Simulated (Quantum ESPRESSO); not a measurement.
# Electron bands of BiClO

BiClO (space group P4/nmm, No. 129), with a = 3.886 Å and c = 7.349 Å. The plot shows bands taken from a PBEsol calculation by Quantum ESPRESSO (a plane-wave cutoff of 1034 eV). Dots are the computed points. Zero is the top of the valence band.

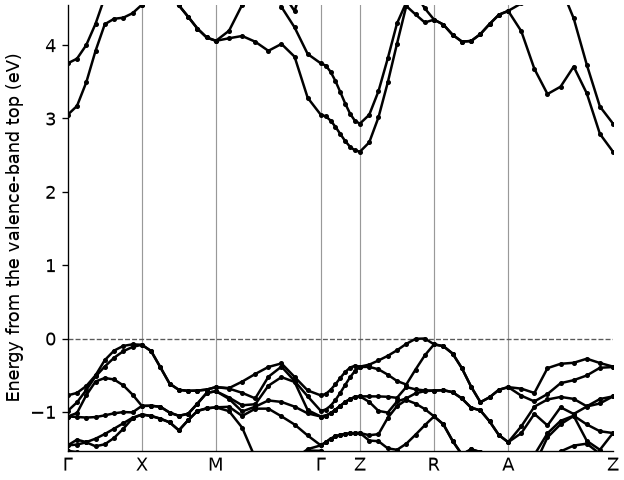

**Where on the path is the highest filled state?** Between R and Z (about 13 % of the way from R).

**Where is the bottom of the conduction band?** At Z.

**Is the gap on this path direct, and how large is it?** Indirect, 2.55 eV; the smallest vertical gap is 2.93 eV.

PBEsol as a rule gives too small a gap, so the measured one is probably larger. No spin–orbit coupling is included, which for Bi changes the bands noticeably.

Wall times in the study that this comes from, which may hold more runs than are used here (Quantum ESPRESSO's pw.x, PBEsol, BiClO, 6 atoms, cutoff 76 Ry), all on 4 MPI ranks of Arm Neoverse V1, shared host:

| run | k-mesh | wall time |
| --- | --- | --- |
| SCF | 6×6×4 | 66 s |
| bands at fixed density | – | 31 s |

Each time is that of one step. Some steps read the files of earlier runs, which need not all be listed here.

[This study's Quantum ESPRESSO runs used version 7.5.]
